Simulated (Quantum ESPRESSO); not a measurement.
# Photoemission and inverse photoemission of 1T-ZnBr₂ monolayer

1T-ZnBr₂ monolayer, a = 3.677 Å in the plane. Calculated in Quantum ESPRESSO with the PBEsol functional (a plane-wave cutoff of 544 eV and 12 × 12 × 1 k-points). Each shell's density of states is weighted with its atomic cross section and broadened (Gaussian of 0.35 eV, Lorentzian of 0.2 eV growing by 0.03 eV per eV of depth). Atoms further below the surface count less. The inverse spectrum is the broadened density of empty states without matrix elements.

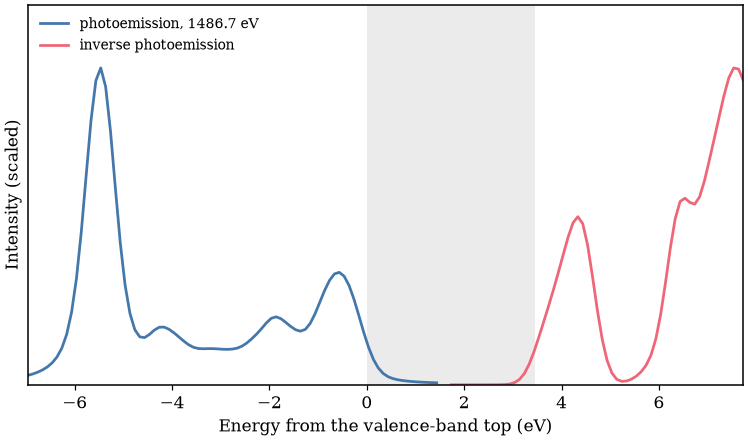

The levels leave a gap of 3.5 eV (shaded). Read at a tenth of each curve's maximum in the plot, the two spectra stand 3.4 eV apart: broadening carries the photoemission edge 0.1 eV into the gap. By the density of states the highest filled states are nearly all Br 4p (94 %); the lowest empty ones are a mix of Zn 4s (57 %) and Br 4p (32 %). Weighted with their cross sections, the filled states in the plot are a mix of Zn 3d (53 %) and Br 4p (44 %).

PBEsol puts filled localised shells such as Zn 3d too high; measured ones lie deeper as a rule. PBEsol as a rule gives too small a gap.

Measured cost of this study's runs, whether or not they are used above (PBEsol, ZnBr2, 3 atoms, k-mesh 12×12×1, cutoff 544.2 eV), all on 8 MPI ranks of Arm Neoverse N1, shared host:

| program | run | wall time |
| --- | --- | --- |
| Quantum ESPRESSO's pw.x | SCF | 96 s |
| Quantum ESPRESSO's projwfc.x | projections | 1.9 s |

Each time is that of one step. Some steps read the files of earlier runs, which need not all be listed here.

[This study's Quantum ESPRESSO runs used version 7.5.]
